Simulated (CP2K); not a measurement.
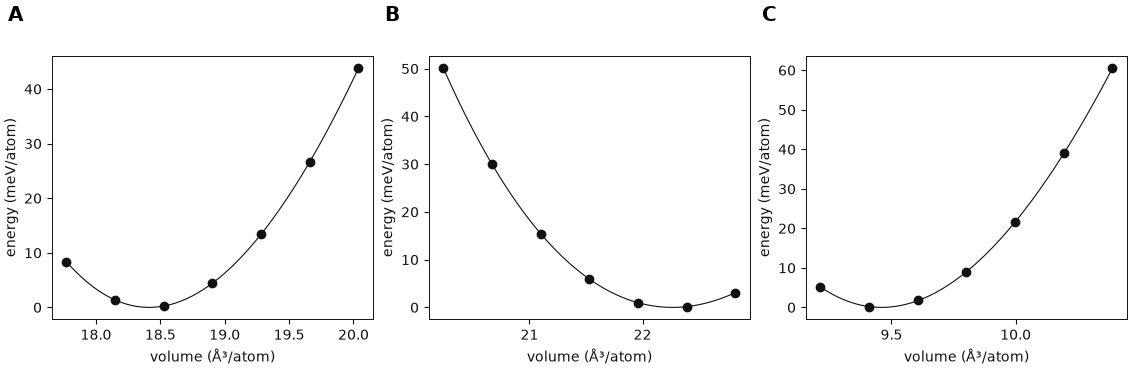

Each panel shows the energy against volume for one of these solids: As, R-3m (No. 166); TiO, P6_3/mmc (No. 194); TiP, P6_3/mmc (No. 194).

Method: DFT in Gaussian orbitals with a plane-wave density, no spin polarisation; energies at scaled volumes of the given cell, shape and fractions fixed, counted from the fit's minimum, third-order Birch-Murnaghan fit (CP2K 2026.2). Level: PBEsol.

Match the panels to the solids.

A is TiP (energy from 0.23 meV/atom to 43.84 meV/atom, V0 18.41 Å³/atom, B0 113 GPa); B is As (energy from 0.17 meV/atom to 50.12 meV/atom, V0 22.26 Å³/atom, B0 74.1 GPa); C is TiO (energy from 0.19 meV/atom to 60.54 meV/atom, V0 9.46 Å³/atom, B0 248 GPa).

For As, limits of the calculation: shape and atomic fractions are frozen while scaling, which makes layered, chain and framework solids too stiff.

For TiO, limits of the calculation: shape and atomic fractions are frozen while scaling, which makes layered, chain and framework solids too stiff.

For TiP, limits of the calculation: shape and atomic fractions are frozen while scaling, which makes layered, chain and framework solids too stiff.

Cost: 3 timed runs behind this (PBEsol equation of state; inputs of 2 to 4 atoms) took 1.7 to 9.5 min of wall time each, on 1 to 3 threads of Arm Neoverse V2. The hosts were shared, so the times are rough.
